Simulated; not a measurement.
**GaN: testing the settings of Wannier runs**

Which of these Wannier inputs for GaN end well? Each is run as it stands.

Method: plane waves, PAW; the settings change from run to run, as each input shows.

### 1 The starting structure

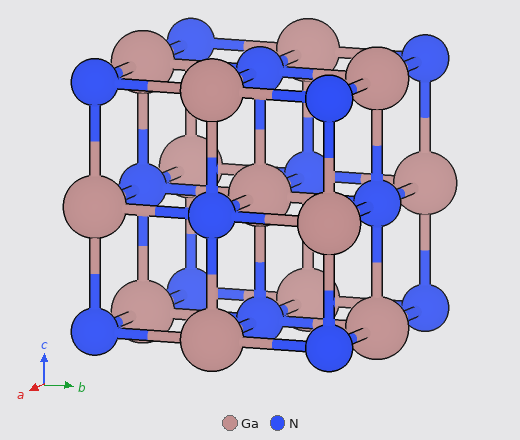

The starting structure, seen slightly off an axis (gallium pink, nitrogen blue). Atoms on the faces are drawn again on the opposite ones. The cell drawn here is the conventional one.

As a file:

```cif
data_structure
_symmetry_space_group_name_H-M 'P 1'
_symmetry_Int_Tables_number 1
_cell_length_a 2.9819
_cell_length_b 2.9819
_cell_length_c 2.9819
_cell_angle_alpha 60.000
_cell_angle_beta 60.000
_cell_angle_gamma 60.000
_cell_volume 18.75
loop_
_atom_site_label
_atom_site_type_symbol
_atom_site_fract_x
_atom_site_fract_y
_atom_site_fract_z
_atom_site_occupancy
Ga1 Ga 0.50000 0.50000 0.50000 1
N1 N 0.00000 0.00000 0.00000 1
```

The cell was relaxed beforehand with r2SCAN; those runs aren't shown.

### 2 Run 1

Input file input.yaml:

```yaml
crystal:
  lattice:
    - [0.0, 2.1085153689, 2.1085153689]
    - [2.1085153689, 0.0, 2.1085153689]
    - [2.1085153689, 2.1085153689, 0.0]
  atoms:
    - { symbol: Ga, position: [0.5, 0.5, 0.5] }
    - { symbol: "N", position: [0.0, 0.0, 0.0] }
kpoints:
  mp_grid: { grid: [8, 8, 8] }
  band_path:
    path:
      - [[0.0, 0.0, 0.0], [0.5, -2.538812988007e-34, 0.5], [0.625, 0.25, 0.625]]
      - [[0.375, 0.375, 0.75], [0.0, 0.0, 0.0], [0.5, 0.5, 0.5], [0.5, 0.25, 0.75], [0.5, -2.538812988007e-34, 0.5]]
    npoints: 10
hamiltonian:
  xc: pbe
scf:
  occupations: { method: fixed }
  n_extra_bands: 6
output:
  forces: false
  stress: false
  eigenvalues: true
  wannier:
    kmesh: [6, 6, 6]
    projections: [{ species: Si, l: p }]
    minimise: true
    write_hr: true
    conv_tol: 1.0e-08
    max_iter: 1000
```

Run with:

```console
$ dft run input.yaml --threads 4 --pin off --max-ram 3686MiB --backend cpu --events-out ev --progress --plain --runs-dir out
```

Output:

```text
Error: inconsistent input (output.wannier.projections[].species, crystal.atoms): output.wannier: Si is not a species of this cell
```

It took 0.05 s on 4 threads of Arm Neoverse V2, shared host; peak memory 0.073 GiB.

**Diagnosis.** The program refused the input. The projections name an element that isn't in the cell. To mend it, name an element of the cell.

### 3 Run 2

Changes to input.yaml since step 2:

```diff
@@ -19,3 +19,3 @@
   occupations: { method: fixed }
-  n_extra_bands: 6
+  n_extra_bands: 8
 output:
@@ -26,3 +26,7 @@
     kmesh: [6, 6, 6]
-    projections: [{ species: Si, l: p }]
+    projections:
+      - { species: "N", l: s, shell: 2 }
+      - { species: "N", l: p, shell: 2 }
+      - { species: Ga, l: s, shell: 4 }
+      - { species: Ga, l: p, shell: 4 }
     minimise: true
@@ -31 +35,2 @@
     max_iter: 1000
+    disentanglement: { window: [-5.09, 21.18], frozen_window: [11.67, 17.11] }
```

Run with:

```console
$ dft run input.yaml --threads 4 --pin off --max-ram 3686MiB --backend cpu --events-out ev --progress --plain --runs-dir out
```

Output:

```text
Warning: RAYON_NUM_THREADS=4 ignored (pool sized by the plan → 4); use --threads N
scf.n_extra_bands = 8 over 9 filled bands (N_el = 18.0): the run solves 17 bands
Engine: dft, aarch64-unknown-linux-gnu
Pseudopotentials: kind: paw
Pseudopotential: Ga, paw, valence charge 13, recommended cutoff 420 eV (normal), Ga.paw
Pseudopotential: N, paw, valence charge 5, recommended cutoff 420 eV (normal), N.paw
Functional definition: PBE
  parameter kappa = 0.804
  parameter beta = 0.06672455060314922
  exchange = pbe_x(kappa = kappa, mu = beta*pi^2/3)
  correlation = pbe_c(beta = beta)
Crystal: 2 atoms, lattice volume = 18.748 Å³
Basis set: ecut = 420 eV, 339 PW (Γ)
Bands: 17, of which v1, the nominal top of the filled ones, is band 9 counted from 1 (8 counted from 0)
Symmetry: 48 space group operations
Space group: Fm-3m (ITA 225), of the structure as read, at distance tolerance 2.7e-5 Å
k-points: 29 of 512
Non-local potential: Ga, projectors of the file, l = 0: 2, l = 1: 2, l = 2: 3, l = 3: 1
Non-local potential: N, projectors of the file, l = 0: 2, l = 1: 2, l = 2: 1
PAW form: soft (Blöchl's): semilocal exchange-correlation on the pseudo side does not see the compensation charge
PAW one-centre angular grid: Ga, 590 points (default); XC on 64 Gauss nodes
PAW one-centre angular grid: N, 110 points (default); XC on 64 Gauss nodes
Initial density: superposition of atomic densities (neutral atoms: chi_scale 0, normalization atom), corrected by the library's trained network
Initial wavefunctions: pseudopotential atomic-orbital guess
Functional: x = pbe(κ = 0.804, μ = 0.2195149727645171), c = pbe(β = 0.06672455060314922)
SCF iter   1: F=—  HF=-4166.944256 eV  |F-HF|=—  |Δ(HF+E_count)|=         —  Δρ=2.39e-3  dr2=3.79e-4  ethr=1.77e-3  ⟨swp⟩=4.2  Hψ=2141  notcnv=0  defer=114
preconditioner: auto → none  [insulator: Δε(μ)=0.660 eV  Ē_g=25.837 eV  n_scr=8 (ndim 8)  ℏωp=36.4 eV  f_vac=0.000  ε∞_Penn≈3.0]
SCF iter   2: F=—  HF=-4166.944187 eV  |F-HF|=—  |Δ(HF+E_count)|=   6.91e-5  Δρ=1.17e-3  dr2=8.36e-5  ethr=2.11e-6  ⟨swp⟩=2.1  Hψ=984  notcnv=0  defer=143
SCF iter   3: F=—  HF=-4166.944250 eV  |F-HF|=—  |Δ(HF+E_count)|=   6.25e-5  Δρ=2.55e-4  dr2=9.46e-6  ethr=4.64e-7  ⟨swp⟩=2.6  Hψ=709  notcnv=0  defer=127
SCF iter   4: F=—  HF=-4166.944244 eV  |F-HF|=—  |Δ(HF+E_count)|=   6.20e-6  Δρ=6.87e-5  dr2=7.15e-7  ethr=5.26e-8  ⟨swp⟩=2.0  Hψ=649  notcnv=0  defer=108
iter 5 did not close the SCF: its close was put off for the readings that it lacked (scf_convergence_deferred on its scf_iter line)
SCF iter   5: F=-4166.944243 eV  HF=-4166.944243 eV  |F-HF|=5.84e-8  |Δ(HF+E_count)|=   1.90e-7  Δρ=1.78e-5  dr2=4.57e-8  ethr=3.97e-9  ⟨swp⟩=2.0  Hψ=497  notcnv=0  defer=111
SCF iter   6: F=-4166.944243 eV  HF=-4166.944243 eV  |F-HF|=2.75e-10  |Δ(HF+E_count)|=   2.40e-8  Δρ=4.19e-6  dr2=1.14e-9  ethr=2.54e-10  ⟨swp⟩=4.7  Hψ=2237  notcnv=0
SCF 1 converged in 6 iterations: F = -4166.944243 eV  dr2 = 1.14e-9
NSCF: frozen V_eff on 62 k-points
NSCF: frozen V_eff on 19 k-points
the Wannier pass solved 19 of the 216 points of its mesh, and has the states at the others by symmetry: states obtained by the crystal's operations at points that were solved too leave a residual of 2.69e-13 eV (read by the count's bands and the next), within 4.17e-6 eV
SCF converged after 6 iterations
Free energy (F): -4166.944243 eV
Harris-Foulkes:  -4166.944243 eV  (|F-HF|=2.75e-10)
Internal energy: -4166.944243 eV  (E = F + TS)
E sigma→0 (E₀):  -4166.944243 eV
Fermi energy:    13.282899 eV
--- Per-component energies (eV) ---
  E_band       = 49.532482
  E_kinetic    = 248.627188
  E_local      = -1661.026303  (includes V_loc(G=0)·N_el)
  E_nonlocal   = 477.278973
  E_hartree    = 781.395912
  E_xc         = -128.704090
  E_vxc        = -134.270303  (∫ρ·V_xc dr)
  E_paw        = -2124.049015  (= ΣΔE_a)
  E_vpaw       = -443.869005  (= ΣTr[D̂ρ^β])
  E_aug_tail   = -0.000124  (compensation charges beyond the density's cutoff)
  E_ewald      = -1760.466785
  E_smearing   = -0.000000  (= −TS)
  E_closure    = -0.000000  (closes the sum)
  Σ components = -4166.944243   (vs F -4166.944243, Δ=0.00e0)
--- Band table (eV; the first three rows and the last of 29) ---
  k-point 0: bands = ["-4.0626", "-0.7525", "-0.7525", "-0.7525", "-0.6559", "-0.6559", "12.7817", "12.7817", "12.7817", "15.6110", "27.9573", "27.9573", "27.9573", "29.2160", "29.2160", "29.2160", "29.3957"]
  k-point 1: bands = ["-3.7582", "-0.7645", "-0.7419", "-0.7419", "-0.6715", "-0.6715", "11.1212", "12.8168", "12.8168", "16.9175", "25.0021", "26.8343", "26.8343", "29.0253", "29.4022", "29.4022", "33.2985"]
  k-point 2: bands = ["-2.8977", "-0.7986", "-0.7986", "-0.7933", "-0.6252", "-0.6252", "8.5053", "12.9225", "12.9225", "18.2169", "22.9915", "24.6471", "24.6471", "28.7902", "31.0682", "31.0682", "38.0407"]
  k-point 28: bands = ["-2.1744", "-0.7474", "-0.7474", "-0.7337", "-0.4683", "2.0577", "7.9227", "7.9227", "8.6679", "18.4774", "23.2563", "23.6710", "23.6710", "31.8900", "31.8900", "40.6026", "43.0552"]
Error: a combination of the trial orbitals is all but absent from every band at ik = 0: its weight there is 1.8e-15 of the largest combination's or less, which the computation cannot tell from zero, so that the projections give no starting gauge (the trial orbitals are those of output.wannier.projections, "every band" meaning the bands of the .amn file, and ik = 0 is k-point 1 of the .win and .amn files); offer more bands by output.wannier.disentanglement
```

It took 0.78 s on 4 threads of Arm Neoverse V2, shared host; peak memory 0.27 GiB.

Diagnosis: The run stopped with an error. Some combination of the trial orbitals has almost no weight, at one k point, in the states chosen from the window. Cure: choose trial orbitals that match the bands, or move the windows as the message advises.

### 4 Run 3

Changes to input.yaml since step 3:

```diff
@@ -19,3 +19,3 @@
   occupations: { method: fixed }
-  n_extra_bands: 8
+  n_extra_bands: 6
 output:
@@ -26,7 +26,3 @@
     kmesh: [6, 6, 6]
-    projections:
-      - { species: "N", l: s, shell: 2 }
-      - { species: "N", l: p, shell: 2 }
-      - { species: Ga, l: s, shell: 4 }
-      - { species: Ga, l: p, shell: 4 }
+    projections: [{ species: "N", l: p, shell: 2 }, { species: "N", l: d, shell: 3 }]
     minimise: true
@@ -35,2 +31 @@
     max_iter: 1000
-    disentanglement: { window: [-5.09, 21.18], frozen_window: [11.67, 17.11] }
```

Run with:

```console
$ dft run input.yaml --threads 4 --pin off --max-ram 3686MiB --backend cpu --events-out ev --progress --plain --runs-dir out
```

Output:

```text
Error: inconsistent input (output.wannier.projections): the file of N doesn't list 3d, and it can't be added: PBE doesn't bind the shell 3d of the free atom, whose level lies at +0.75 eV. Type an atom or ion with it (hamiltonian.pseudopotentials.projection_atoms), take another file or name another shell
```

It took 0.05 s on 4 threads of Arm Neoverse V2, shared host; peak memory 0.074 GiB.

**Diagnosis.** Refused before any calculation. The shell asked for is neither in the PAW file nor bound in the atom. Cure: project on a shell that the file lists.

### 5 How the runs ended

```tsv
run	settings	ended	fault	time
1	PBE, 0 functions, 6×6×6	refused	the projections name an element that isn't in the cell	0.05 s
2	PBE, 8 functions, 6×6×6, window -5.09 to 21.18 eV, frozen 11.67 to 17.11 eV	stopped by an error	some combination of the trial orbitals has almost no weight, at one k point, in the states chosen from the window	0.78 s
3	PBE, 8 functions, 6×6×6	refused	the shell asked for is neither in the PAW file nor bound in the atom	0.05 s
```

In words: 2 refused, 1 stopped by an error. No run passed without a fault or warning, so no result is quoted.
